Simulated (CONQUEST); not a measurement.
## Run report: SbPb, single-point calculation at one volume of an equation of state

SbPb (4 atoms in the cell), computed with Kohn-Sham DFT of a periodic cell, PBEsol, PseudoDojo NC PBEsol, no spin polarisation (CONQUEST 1.3).

The structure derives from a Materials Project entry. It belongs to a series of runs on one base structure; here: volume scaled by 1.06.

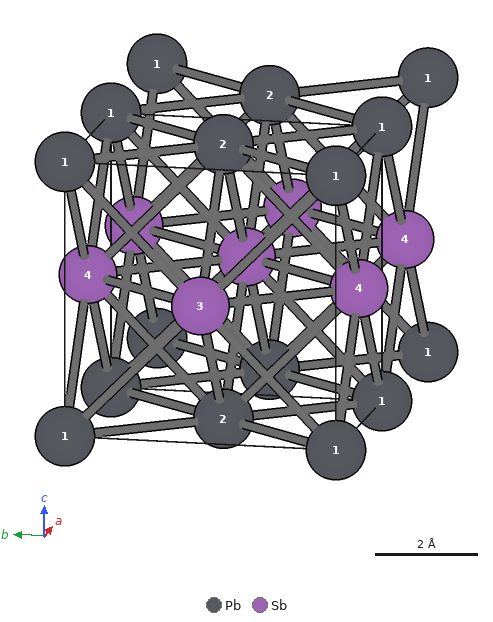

**Figure 1.** The structure (ball-and-stick view of the cell of the calculation, repeated 2 × 1 × 1, seen at an oblique angle; atoms are numbered from 1 in the order of the input).

**Key numbers**

| quantity | value |
| --- | --- |
| outcome | converged |
| space group (tolerance 0.01 Å) | Cmmm (65) |
| electrons treated | 58 |
| free energy | −8762.8267 eV |
| Fermi energy | −4.099 eV |
| gap on the k-point mesh | none (metallic) |
| pressure | −3.32 GPa |
| largest force (length of the vector) | under 0.001 eV/Å |
| hardware | 1 thread of AMD EPYC (Zen 5), 16 GiB of memory available, shared host |
| wall time | 28 s |
| peak memory | 0.47 GiB |

**Notes**

Points of doubt noted for this run: small atomic basis. Spin–orbit coupling is left out, which matters for Pb.

**The input**
```
IO.Title SbPb
IO.Coordinates coords.dat
IO.FractionalAtomicCoords T
IO.Iprint 2
IO.Iprint_init 1
General.NumberOfSpecies 2
General.PseudopotentialType hamann
AtomMove.TypeOfRun static
AtomMove.FullStress T
Grid.PointsAlongX 32
Grid.PointsAlongY 48
Grid.PointsAlongZ 48
DM.SolutionMethod diagon
Diag.MPMesh T
Diag.GammaCentred T
Diag.MPMeshX 6
Diag.MPMeshY 4
Diag.MPMeshZ 4
Diag.kT 0.00099223
minE.SCTolerance 1e-6
Basis.MultisiteSF T
Multisite.LFD T
Multisite.Smear T
SC.MaxIters 100
IO.AtomChargeOutput T
%block ChemicalSpeciesLabel
1 207.200 Pb
2 121.750 Sb
%endblock
%block Pb
Atom.NumberOfSupports 9
Atom.MultisiteRange 8
Atom.LFDRange 8
%endblock
%block Sb
Atom.NumberOfSupports 9
Atom.MultisiteRange 8
Atom.LFDRange 8
%endblock
```

Command:
```bash
Conquest
```

**What the program printed**
```
Simulation cell dimensions:     7.9993 a0 x    10.3289 a0 x    10.5077 a0

      Atomic coordinates (a0)
         Atom         X         Y         Z  Species
            1    0.0000    0.0000    0.0000        1
            2    3.9997    5.1644    0.0000        1
            3    0.0000    5.1644    5.2538        2
            4    3.9997    0.0000    5.2538        2

         Monkhorst-Pack mesh:   6 x   4 x   4 gamma-centred
        This calculation includes non-local pseudopotentials,
         with a maximum core radius of      7.54117217

    Job title: SbPb
    Job to be run: static calculation

    Ground state search:
      Support functions represented with PAO basis
      Multi-site SFs used with local filter diagonalisation
      Non-spin-polarised electrons
      Solving for the K matrix using diagonalisation
      Using Fermi-Dirac smearing

    Integration grid size:     32 x   48 x   48

    Integration grid spacing:  0.250 a0 x 0.215 a0 x 0.219 a0

    Number of species:  2
    --------------------------------------------------------
    |   #  mass (au)  Charge (e)  SF Rad (a0)  NSF  Label  |
    --------------------------------------------------------
    |   1    207.200      14.000       15.541    9  Pb     |
    |   2    121.750      15.000       15.435    9  Sb     |
    --------------------------------------------------------

          PAOs are contracted to multi-site support functions
          SCF tolerance:                 0.00000100
          SCF iterations:               100

    LibXC version:  6. 2. 2
    Using the GGA functional Perdew, Burke & Ernzerhof SOL
    Using the GGA functional Perdew, Burke & Ernzerhof SOL

           radial cut-off to be used is taken to be max PAO cut-off radius for this species:    7.541172

           greatest ang. mom. for making density from PAOs:  2

           radial cut-off to be used is taken to be max PAO cut-off radius for this species:    7.435009

           greatest ang. mom. for making density from PAOs:  2
    Minimum blocs/proc is     1152. Maximum blocs/proc is     1152
    set_atom_dens: In set_atomic_density, electrons :      58.000000000000
 matrix_size & matrix_size_padH =           36          36
    Init_SFcoeff: Time for making initial multi-site SF coeffficients:          58.22906300 ms

    Screened ion int: energy:    -243.109422410403 Ha

    new_SC_potl: Starting.  Tolerance:  0.10000E-05

    PulayMixSC: Starting Pulay mixing, A_up =  0.500 A_dn =  0.500
    PulayMixSC: Spin non-polarised calculation.
    Init_SFcoeff: Time for making initial multi-site SF coeffficients:          58.34873300 ms
          Harris-Foulkes Energy            :      -322.043008209562174 Ha
          GroundState Energy (E-(1/2)TS)   :      -322.043183003171634 Ha
          Free Energy (E-TS)               :      -322.043357796781095 Ha
          DFT Total Energy                 :      -322.002196079177168 Ha
          Total number of electrons        :        58.000000000000831
    PulayMixSC: Pulay iteration     1 residual:              0.98209E-03
    Init_SFcoeff: Time for making initial multi-site SF coeffficients:          57.48765900 ms
          Harris-Foulkes Energy            :      -322.038037926671905 Ha
          GroundState Energy (E-(1/2)TS)   :      -322.038174394034058 Ha
          Free Energy (E-TS)               :      -322.038310861396212 Ha
          DFT Total Energy                 :      -321.995995163860698 Ha
          Total number of electrons        :        58.000049250894570
    PulayMixSC: Pulay iteration     2 residual:              0.74361E-03
    Init_SFcoeff: Time for making initial multi-site SF coeffficients:          57.62838900 ms
          Harris-Foulkes Energy            :      -322.028961419495602 Ha
          GroundState Energy (E-(1/2)TS)   :      -322.029144888387179 Ha
          Free Energy (E-TS)               :      -322.029328357278757 Ha
          DFT Total Energy                 :      -322.024110655359323 Ha
          Total number of electrons        :        58.000066585432911
    PulayMixSC: Pulay iteration     3 residual:              0.27235E-03
    Init_SFcoeff: Time for making initial multi-site SF coeffficients:          58.09812200 ms
          Harris-Foulkes Energy            :      -322.027618993079670 Ha
          GroundState Energy (E-(1/2)TS)   :      -322.027786820647577 Ha
          Free Energy (E-TS)               :      -322.027954648215427 Ha
          DFT Total Energy                 :      -322.027601950405710 Ha
          Total number of electrons        :        58.000089152427556
    PulayMixSC: Pulay iteration     4 residual:              0.65751E-04
    Init_SFcoeff: Time for making initial multi-site SF coeffficients:          57.87408100 ms
          Harris-Foulkes Energy            :      -322.027598403037814 Ha
          GroundState Energy (E-(1/2)TS)   :      -322.027771009585194 Ha
          Free Energy (E-TS)               :      -322.027943616132575 Ha
          DFT Total Energy                 :      -322.027580283864211 Ha
          Total number of electrons        :        58.000100115246909
    PulayMixSC: Pulay iteration     5 residual:              0.15932E-04
    Init_SFcoeff: Time for making initial multi-site SF coeffficients:          57.73402700 ms
          Harris-Foulkes Energy            :      -322.027599540704671 Ha
          GroundState Energy (E-(1/2)TS)   :      -322.027770091918740 Ha
          Free Energy (E-TS)               :      -322.027940643132865 Ha
          DFT Total Energy                 :      -322.027598988744103 Ha
          Total number of electrons        :        58.000100727397140
    PulayMixSC: Pulay iteration     6 residual:              0.36611E-05
    Init_SFcoeff: Time for making initial multi-site SF coeffficients:          57.01077300 ms
          Harris-Foulkes Energy            :      -322.027600592912108 Ha
          GroundState Energy (E-(1/2)TS)   :      -322.027770651592391 Ha
          Free Energy (E-TS)               :      -322.027940710272617 Ha
          DFT Total Energy                 :      -322.027600583342974 Ha
          Total number of electrons        :        58.000100456680670
    PulayMixSC: Pulay iteration     7 residual:              0.41601E-06
    PulayMixSC: Reached SCF tolerance of  0.41601E-06 after      7 iterations
      | Number of electrons      =        58.000100
      |* band energy as 2Tr[K.H] =       -45.990974251057835 Ha
      |  screened ion-ion energy =      -243.109422410403113 Ha
      |  Ha correction           =         1.416229261520287 Ha
      |  XC correction           =       -34.343437656319125 Ha
      | GS Energy as E-(1/2)TS   =      -322.027770651592391 Ha
      | Free Energy as E-TS      =      -322.027940710272617 Ha
      |* Harris-Foulkes energy   =      -322.027600592912108 Ha
      |* DFT total energy        =      -322.027600583342974 Ha
      |  estimated accuracy      =        -0.000000009569135 Ha

    force: Forces on atoms (Ha/a0)
    force:  Atom   X              Y              Z
    force:     1  -0.0000000000   0.0000000000   0.0000000000
    force:     2   0.0000000000  -0.0000000000  -0.0000000000
    force:     3   0.0000000000  -0.0000000000  -0.0000000000
    force:     4   0.0000000000   0.0000000000   0.0000000000

    force: Maximum force :        0.00000000(Ha/a0) on atom         1 in z direction
    force: Force Residual:        0.00000000 Ha/a0
    force: Total stress:          2.64706105     0.00000000     0.00000000 GPa
                             0.00000000     3.56296843     0.00000000
                             0.00000000     0.00000000     3.76031554
    force: Average pressure:     -3.32344834 GPa

    force: Finished force
    get_E_and_F: Change in energy during last step of electronic optimisation: -0.10522E-05

    BIBLIOGRAPHY: Please consider citing the following references in the conquest.bib file

    CONQUEST:         Bowler2002pt, Miyazaki2004, Nakata2020
    Basis:            Bowler2019, Nakata2014, Nakata2015
    DM:               Bowler:2006xr
    Pseudopotentials: Hamann2013, Bowler2019
    XC references from LibXC:
```

**File coords.dat**
```
    7.9993380858     0.0000000000     0.0000000000
    0.0000000000    10.3288568003     0.0000000000
    0.0000000000     0.0000000000    10.5076955739
4
  0.0000000000   0.0000000000   0.0000000000 1 T T T
  0.5000000000   0.5000000000   0.0000000000 1 T T T
  0.0000000000   0.5000000000   0.5000000000 2 T T T
  0.5000000000   0.0000000000   0.5000000000 2 T T T
```

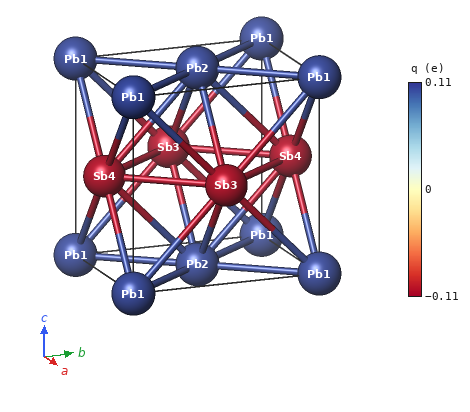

**Figure 2.** Mulliken charges, as the colour of each atom (ball-and-stick view of the cell of the calculation, seen slightly off an axis; atoms are numbered from 1 in the order of the input). By element: Pb +0.10 and Sb −0.10 e.
